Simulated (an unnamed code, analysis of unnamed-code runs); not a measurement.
# SiC (F-43m):N_C, thermodynamic levels from a 54-atom cell

Aim: at which Fermi levels does N_C in SiC (F-43m) change its charge? The model is a cell of 54 host atoms with 1 C taken out and 1 N put in.

Calculated with the unnamed code; place-levels on PBE runs: charge-transition levels and formation energies with image-charge correction and potential alignment at the atomic sites; PAW set soft_1.

Experimental background.

“Insight into the structural, elastic and electronic properties of a new orthorhombic 6O-SiC polytype” (2020, pmc:7200658) quotes from earlier work for SiC, cubic 3C zincblende (literature value): band gap (indirect gap) 2.4 eV [literature value; measurement temperature and method not stated].

## (1) Starting point

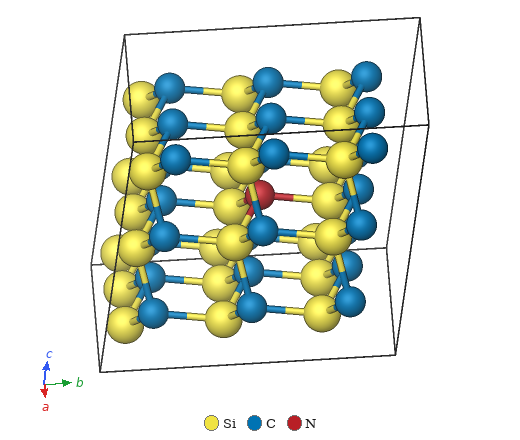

The cell as given, slightly off an axis (silicon yellow, carbon blue, nitrogen red).

The cell holds 54 atoms: 27 Si, 26 C and 1 N. Its edges and angles: a = 9.290 Å, b = 9.290 Å, c = 9.290 Å, α = 60.0°, β = 60.0°, γ = 60.0°. It derives from SiC (space group F-43m). Nearest the centre at fractional (0.417, 0.417, 0.417): N28 at 0.00 Å, Si27 at 1.90 Å, Si29 at 1.90 Å, Si33 at 1.90 Å, Si45 at 1.90 Å, C16 at 3.10 Å, C24 at 3.10 Å, C12 at 3.10 Å.

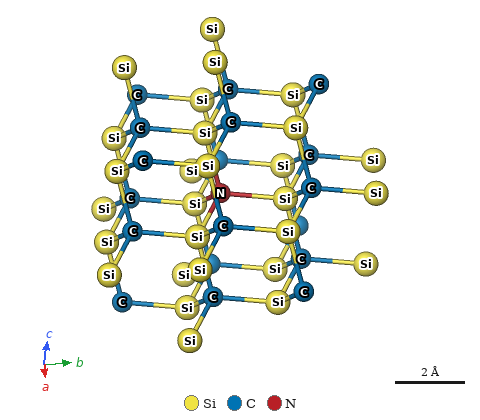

The atoms within 5 Å of the centre.

As a file:

```xyz
54
Lattice="0.0000 6.5691 6.5691 6.5691 0.0000 6.5691 6.5691 6.5691 0.0000" Properties=species:S:1:pos:R:3 pbc="T T T"
Si    0.0000    0.0000    0.0000
C     1.0948    1.0948    1.0948
Si    2.1897    2.1897    0.0000
C     3.2845    3.2845    1.0948
Si    4.3794    4.3794    0.0000
C     5.4742    5.4742    1.0948
Si    2.1897    0.0000    2.1897
C     3.2845    1.0948    3.2845
Si    4.3794    2.1897    2.1897
C     5.4742    3.2845    3.2845
Si    6.5691    4.3794    2.1897
C     7.6639    5.4742    3.2845
Si    4.3794    0.0000    4.3794
C     5.4742    1.0948    5.4742
Si    6.5691    2.1897    4.3794
C     7.6639    3.2845    5.4742
Si    8.7588    4.3794    4.3794
C     9.8536    5.4742    5.4742
Si    0.0000    2.1897    2.1897
C     1.0948    3.2845    3.2845
Si    2.1897    4.3794    2.1897
C     3.2845    5.4742    3.2845
Si    4.3794    6.5691    2.1897
C     5.4742    7.6639    3.2845
Si    2.1897    2.1897    4.3794
C     3.2845    3.2845    5.4742
Si    4.3794    4.3794    4.3794
N     5.4742    5.4742    5.4742
Si    6.5691    6.5691    4.3794
C     7.6639    7.6639    5.4742
Si    4.3794    2.1897    6.5691
C     5.4742    3.2845    7.6639
Si    6.5691    4.3794    6.5691
C     7.6639    5.4742    7.6639
Si    8.7588    6.5691    6.5691
C     9.8536    7.6639    7.6639
Si    0.0000    4.3794    4.3794
C     1.0948    5.4742    5.4742
Si    2.1897    6.5691    4.3794
C     3.2845    7.6639    5.4742
Si    4.3794    8.7588    4.3794
C     5.4742    9.8536    5.4742
Si    2.1897    4.3794    6.5691
C     3.2845    5.4742    7.6639
Si    4.3794    6.5691    6.5691
C     5.4742    7.6639    7.6639
Si    6.5691    8.7588    6.5691
C     7.6639    9.8536    7.6639
Si    4.3794    4.3794    8.7588
C     5.4742    5.4742    9.8536
Si    6.5691    6.5691    8.7588
C     7.6639    7.6639    9.8536
Si    8.7588    8.7588    8.7588
C     9.8536    9.8536    9.8536
```

The host's dielectric constants go in as inputs: 7.06 for the electrons alone, 10.43 with the ions, computed on the host (DFPT, PBEsol, on the r2SCAN cell), and a cell off the functional's own equilibrium shifts the ionic part.

The cell's shortest repeat is 9.3 Å.

## (2) What was run first

A transition level is the Fermi level at which two charge states cost the same, so each charge needs its own total energy, at its own relaxed structure.

Each atom starts 0.05 Å or so off its site in a random direction: a symmetric start keeps its symmetry, and would miss off-centre moves and Jahn–Teller distortions. Forces are taken at the zone centre alone. The cell holds 1 electron fewer than the neutral one, with a uniform background that keeps it neutral on the whole.

The sampling was tested on the host first: at the k-points planned (1x1x1 Gamma-centred) its energy lies 0.250 eV an atom from the dense-mesh value, so the final energies take a denser sampling.

One state's input; the others differ in charge, spin, start and seed, and in occupations where the table says so.

File qp1.relax_smeared/input.yaml:

```yaml
crystal:
  lattice:
    - [0.0, 2.18969493, 2.18969493]
    - [2.18969493, 0.0, 2.18969493]
    - [2.18969493, 2.18969493, 0.0]
  atoms:
    - { symbol: Si, position: [0.0, 0.0, 0.0] }
    - { symbol: C, position: [0.25, 0.25, 0.25] }
  supercell: [3, 3, 3]
  defects: [{ substitution: { at: 27, symbol: "N" } }]
total_charge: 1
basis:
  ecutwfc: 420
  xc_grid: 2
hamiltonian:
  xc: pbe
  pseudopotentials: { kind: paw, paw: { folder: soft_1 } }
kpoints:
  mp_grid: { grid: [1, 1, 1] }
scf:
  occupations: { method: fermi_dirac, width: 0.01 }
  max_iter: 80
output:
  forces: true
  charged_corrections: { epsilon: 7.06, static_epsilon: 10.43 }
relax:
  f_tol: 0.01
  max_steps: 80
  random_displacement: { amplitude: 0.05, seed: 9416 }
checkpoint:
  write: "../qp1.relax_smeared.run"
  compress: false
  write_wavefunctions: true
  write_every: 100000
```

Run with:

```sh
$ dft run input.yaml --threads 4 --pin off --max-ram 7536MiB --backend cpu --events-out ev --progress --plain --runs-dir out
```

Defect states can disperse in a cell of this size, so the energy is taken again at a 2×2×2 shifted mesh, on the relaxed structure.

The run of this state that the levels use, under PBE:

File qp1.point/input.yaml:

```yaml
crystal:
  checkpoint: "../qp1.relax_smeared.run"
  host: checkpoint
total_charge: 1
basis:
  ecutwfc: 420
  xc_grid: 2
hamiltonian:
  xc: pbe
  pseudopotentials: { kind: paw, paw: { folder: soft_1 } }
kpoints:
  mp_grid: { grid: [2, 2, 2], shift: [0.5, 0.5, 0.5] }
scf:
  occupations: { method: fermi_dirac, width: 0.01 }
  max_iter: 80
output:
  forces: true
  eigenvalues: true
  charged_corrections:
    epsilon: 7.06
    static_epsilon: 10.43
    defect_position: [0.416667, 0.416667, 0.416667]
  eigenstates: { localisation: true }
  populations: true
  band_densities: [{ bands: [v1, v1] }, { bands: [c1, c1] }]
  write_density: true
  write_potential: true
  volumetric_format: npy
checkpoint:
  read: "../qp1.relax_smeared.run"
  write: "../qp1.point.run"
  compress: false
  write_wavefunctions: false
  write_every: 100000
```

Relaxations under PBE at the zone centre alone; times on 4 threads of Arm Neoverse V1, shared host:

| charge | moment (μB) | occupations | outcome | steps | largest displacement against the far atoms (Å) | time |
| --- | --- | --- | --- | --- | --- | --- |
| 0 | 1 | fermi-dirac | converged | 5 | 0.04 | 26 s |
| +1 | 0 | fermi-dirac | converged | 5 | 0.03 | 12 s |

Single points under PBE at a 2×2×2 shifted mesh; times on 4 threads of Arm Neoverse V1, shared host:

| charge | moment (μB) | occupations | outcome | time |
| --- | --- | --- | --- | --- |
| 0 | 1 | fermi-dirac | converged | 72 s |
| +1 | 0 | fermi-dirac | converged | 18 s |

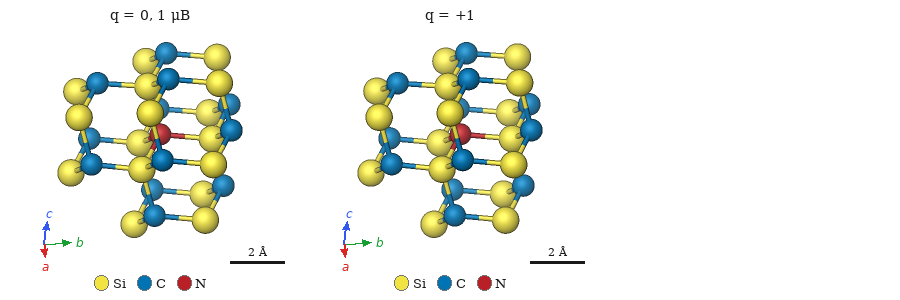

The structures near the centre after relaxation with PBE, by charge.

Distances (Å) from N28 to the nearest atoms after relaxation with PBE:

| charge | moment (μB) | 1. | 2. | 3. | 4. | 5. | 6. |
| --- | --- | --- | --- | --- | --- | --- | --- |
| 0 | 1 | Si 1.93 | Si 1.93 | Si 1.93 | Si 1.93 | C 3.09 | C 3.09 |
| +1 | 0 | Si 1.93 | Si 1.93 | Si 1.93 | Si 1.93 | C 3.08 | C 3.08 |

## (3) place-levels, PBE

A charged cell interacts with its images and the background, and its potential has another zero than the host's. place-levels removes the first by a point-charge model, screened by the static dielectric constant since the ions have relaxed around the charge, and the second by comparing potentials at atoms far from the defect.

The host is a run of the defect-free crystal in the same cutoffs, grids and k-points, so that basis and sampling errors cancel in part in the differences. Its band edges come from a run of the primitive cell that searches the zone for them. Chemical potentials are energies per atom of C (diamond) and N (N2 molecule), run with the same functional and cutoff. Carbon is taken as diamond, which semilocal functionals can put about 0.1 eV an atom over graphite.

File levels.point.yaml:

```yaml
host:
  run: host.point.run
  levels_from: { run: edges.point.run }
states: [q0_M1.point.run, qp1.point.run]
geometry_from:
  q0_M1.point.run: q0_M1.relax_smeared.run
  qp1.point.run: qp1.relax_smeared.run
chemical_potentials:
  C:
    energy: -250.80737
    dataset: "<sha256 of the dataset>"
  "N":
    energy: -384.01636
    dataset: "<sha256 of the dataset>"
epsilon: 7.06
static_epsilon: 10.43
vertical:
  - { from: qp1.point.run, to: qp1.point_neutral.run }
```

Run with:

```sh
$ dft place-levels levels.point.yaml -- --threads 4 --pin off --max-ram 7536MiB
```

Numbers of over 12 decimals in the logs are rounded to 6 here.

What it wrote:

```text
[... repeated set-up lines and file paths are left out, and long positions are rounded to six places ...]
(+1/0) 1.456 eV above the valence edge (+1.677 eV without the band-filling correction), in the conduction band
formation energy of charge +1: -1.941 eV with the Fermi level at the valence edge
formation energy of charge 0: -0.485 eV with the Fermi level at the valence edge
vertical +1 to 0: no energy, since no alignment is typed
  the change from vertical[0].from (qp1.point.run) to vertical[0].to (qp1.point_neutral.run): by its potential at epsilon 7.06 it stands at 0.385 0.386 0.386, with an rms radius of about 4.6 Å (2.7 2.7 2.7 Å across the planes of the cell's vectors); [...]
  edges by pbe of host.levels_from (edges.point.run), its mesh sampled to repeats of 34.06 Å (the valence edge +0.095 eV and the conduction edge -0.467 eV from those of the host's own run), gap 1.373 eV; the host is sampled to repeats of 18.58 Å
  the defect's cells are sampled to repeats of 18.58 Å, like sampling
  charge +1: -24097.8476 eV with its correction of +0.216 eV, at epsilon 10.43, aligned at sites: -0.0244 eV, mean over 19 atomic sites at or beyond 4.65 Å from the defect at [0.4167, 0.4167, 0.4167], with +0.000000 for the charge's moments and without [...]
  charge 0: +0.000 eV for its dipole among its images, +0.000 omitted
  of states[1] (qp1.point.run): how wide its charge is, is not read beside other atoms or cores, and a band state would take no correction. [...]
  of states[0] (q0_M1.point.run): a band-filling correction moves a carrier to the host's band edge, which changes its energy by -0.221 eV; [...]
  of vertical[0].from (qp1.point.run): it parts from the run at its places by a charge that spreads by about 2.7 Å along one vector (1.3 Å or more is wide), by its potential at epsilon 7.06, taken for that of held ions (one typed too small widens it), where [...]
  of vertical[0].to (qp1.point_neutral.run): its moments are held at its close (magnetization.spin_locking), by a field of 0.160 eV a Bohr magneton, and its energy and levels are of the state that this holds: a run that lets them go can end lower
```

It took 0.23 s on 4 threads of Arm Neoverse V1, shared host.

Levels between the charges placed, in eV above the valence top:

|  | gap (eV) | (+1/0) |
| --- | --- | --- |
| PBE | 1.37 | 1.46 |

Corrections by state:

| charge | moment (μB) | image terms and alignment (eV) | band filling (eV) | ε used | over the lowest of its charge, as the program ranks them, band filling apart (eV) |
| --- | --- | --- | --- | --- | --- |
| +1 | 0.0 | 0.216 | - | 10.43 | 0.000 |
| 0 | 1.0 | 0.000 | -0.221 | - | 0.000 |

The charged structures listed were also run neutral, and place-levels reads from each pair, by the potential or the spins, how wide the charge is by which they differ; that can be the carrier of either run.

| charge | rms radius (Å) | spread where it is widest against the cell (Å) | wide from (Å) | reading |
| --- | --- | --- | --- | --- |
| +1 | 4.6 | 2.67 | 1.31 | wide |

The neutral runs of these pairs need not share the spin of the lowest neutral state, and very wide values only mean spread over the cell.

From the program's caveats on the states, each cut to its opening words:

- charge +1: how wide its charge is, is not read beside other atoms or cores, and a band state would take no correction
- charge +1: its alignment with the host at atomic sites is doubtful: the mean over the far sites moves by -0.1293 eV from their farther parts to their nearer, more than [...]
- charge 0 (1 μB): a band-filling correction moves a carrier to the host's band edge, which changes its energy by -0.221 eV
- charge 0 (1 μB): its alignment with the host at atomic sites is doubtful: the mean over the far sites moves by -0.1613 eV from their farther parts to their nearer, more than [...]
- charge 0 (1 μB): its displacements don't fall off away from the defect: farther atoms stand 0.012 Å off the host's places
- charge 0 (1 μB): its moments are held at its close (magnetization.spin_locking), by a field of 0.137 eV a Bohr magneton, and its energy and levels are of the state that this [...]

The host's formation energy from the elements is -0.272 eV per atom; it sets how far the chemical potentials can move.

Limit set by the element alone; other compounds of these elements are not counted. Chemical potentials from the elements' reference states: C 0.00 eV, Si -0.54 eV, N 0.00 eV. Formation energy by charge state (C-rich; gap 1.37 eV):

| charge | at valence top (eV) | at conduction bottom (eV) | correction included (eV) |
| --- | --- | --- | --- |
| +1 | -1.94 | -0.57 | 0.22 |
| 0 | -0.49 | -0.49 | -0.22 |

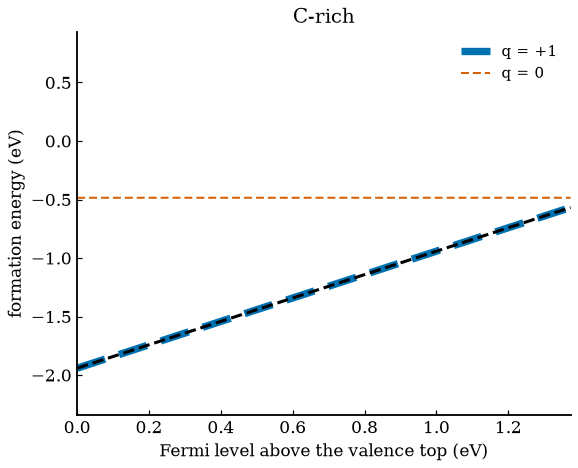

Formation energy against Fermi level; the thick line follows the lowest charge state.

Limit set by the element alone; other compounds of these elements are not counted. Chemical potentials from the elements' reference states: Si 0.00 eV, C -0.54 eV, N 0.00 eV. Formation energy by charge state (Si-rich; gap 1.37 eV):

| charge | at valence top (eV) | at conduction bottom (eV) | correction included (eV) |
| --- | --- | --- | --- |
| +1 | -2.49 | -1.11 | 0.22 |
| 0 | -1.03 | -1.03 | -0.22 |

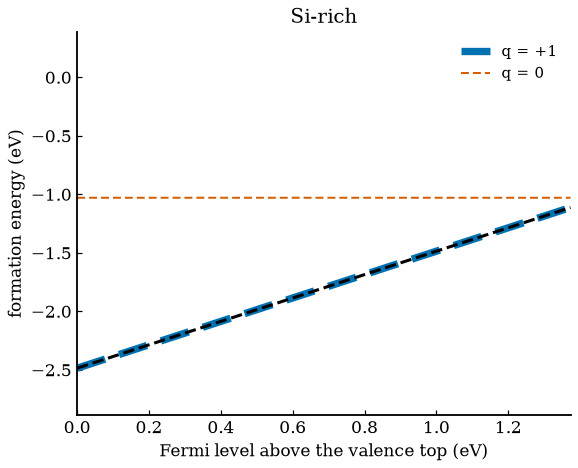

Formation energy against Fermi level; the thick line follows the lowest charge state.

Charge transition levels, in eV, zero at the valence-band top of the host:

|  | conduction bottom | valence top |
| --- | --- | --- |
| N_C | 1.37 | 0.00 |

|  | level | energy (eV) |
| --- | --- | --- |
| N_C | (+1/0) | 1.46 |

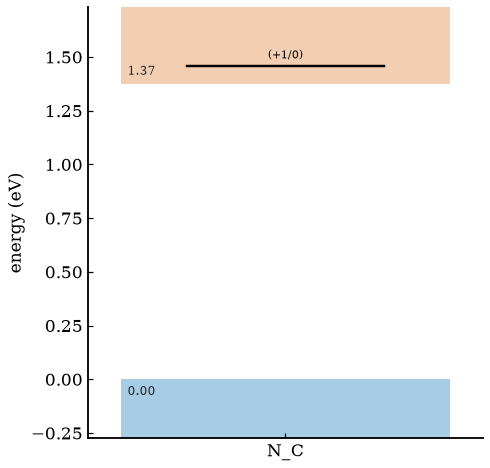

Charge transition levels. Shaded: valence and conduction bands.

## (4) What came out

```yaml
gap_of_the_host: 1.37 eV (PBE)
level_plus_1_over_0: 1.46 eV above the valence top, past the conduction bottom (1.68 eV above the valence top without the band-filling term)
lowest_of_the_charges_placed_just_above_the_valence_top_0p02_ev: +1
lowest_of_the_charges_placed_just_below_the_conduction_bottom_0p02_ev: +1
lowest_formation_energy_at_mid_gap_of_the_charges_run_c_rich: -1.25 eV
lowest_formation_energy_at_mid_gap_of_the_charges_run_si_rich: -1.80 eV
```

Of the charges placed (0 and +1), +1 is the lowest from 0.02 eV above the valence top to 0.02 eV below the conduction bottom, a gap of 1.37 eV. Charges above +1 and below 0 were not placed, so these runs say nothing of levels that involve them. States placed: +1 at 0 μB; 0 at 1 μB. Other spin states or structures, where not listed, weren't placed. The program finds carriers beyond a band edge of the host and adds a band-filling term at charge 0 (-0.22 eV); steps to such a charge show no bound level, and a defect level inside a band would be read the same way. N is taken at its element; compounds, which aren't counted here, bound the chemical potentials and would shift these formation energies. The lowest formation energy (C-rich and Si-rich) is negative across the gap, so the defect would form by itself: these chemical potentials lie beyond what competing compounds allow, or the host is unstable against it. The program doubts the alignment of potentials for at least one state, a sign that the cell is small. Keep in mind: PBE makes the gap too small and tends to spread out bound carriers; where a gas molecule sets a chemical potential or the host's formation energy, its binding is uncorrected; force components of up to 0.28 eV/Å remain in a run at the final settings.

Comparison with the measured values:

```
                             quantity  measured              PBE
band gap (least gap of the host) (eV)       2.4  1.37 (-1.03 eV)
```

Measured values from pmc:7200658 (2020).

How well it matches: The band gap is off by -1.03 eV: a clear miss. Local and semilocal functionals usually give gaps below the measured ones. Zero-point and thermal motion shift the measured gap.

[Logs are printed without paths, hosts, clocks, repeated set-up lines and the standing remarks that a program may print on its own settings, such as how far it seeks lower states.]

[Hosts, paths, dates, database ids (printed as entryN), source tags and the programs' standing remarks are cut or masked in the printed files.]

[Where a table of states has a column of steps, it counts the stored structures, which are thinned; the runs took as many ionic steps or more.]

[A defect's name tells the site on which it was built; relaxed atoms can leave that site.]

[For some hosts the program warned that the k-mesh of the response run may be too coarse for force constants and the static dielectric constant; such warnings are not shown here.]
